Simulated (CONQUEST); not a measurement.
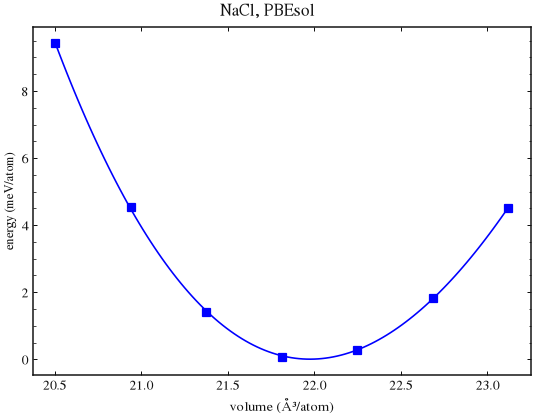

The figure shows the energy against volume for NaCl, space group Fm-3m (No. 225).

Cell as given: a = 3.951 Å, b = 3.951 Å, c = 5.588 Å, α = 90.00°, β = 90.00°, γ = 90.00°; 4 atoms.

Method: DFT in numerical atomic orbitals with pseudopotentials, no spin polarisation; energies at scaled volumes of the given cell, shape and fractions fixed, counted from the fit's minimum, third-order Birch-Murnaghan fit (CONQUEST 1.3). Level: PBEsol.

- k mesh: 7×7×5
- occupations: Fermi–Dirac
- smearing width: 0.05 eV
- potentials: PseudoDojo NC PBEsol
- program settings: basis DZP, grid points 40,40,60

This calculation gives: equilibrium volume 21.98 Å³/atom and bulk modulus 26.8 GPa.

Now Cl is replaced by H on all its sites, which gives NaH in the same structure. The second calculation uses k mesh 8×8×6. Predict the effect.

The equilibrium volume falls from 21.98 to 13.67 Å³/atom (−38 %) and the bulk modulus falls from 26.8 to 24.9 GPa (−7.1 %).

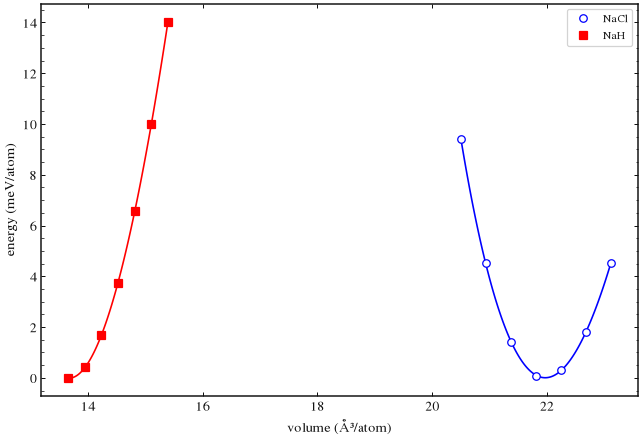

The two results together.

For NaH, limits of the calculation: the fit and the printed pressures don't fully agree, or the minimum lies near the end of the range.

V0 and the bulk modulus come from third-order Birch–Murnaghan fits.

Time and hardware: of two timed runs behind this (PBEsol equation of state), the shorter took 5 min of wall time and the longer 11 min, on one thread of Intel Xeon 6975P-C (Granite Rapids) or Intel Xeon Platinum 8259CL (Skylake/Cascade Lake). The hosts were shared, so the times are rough.
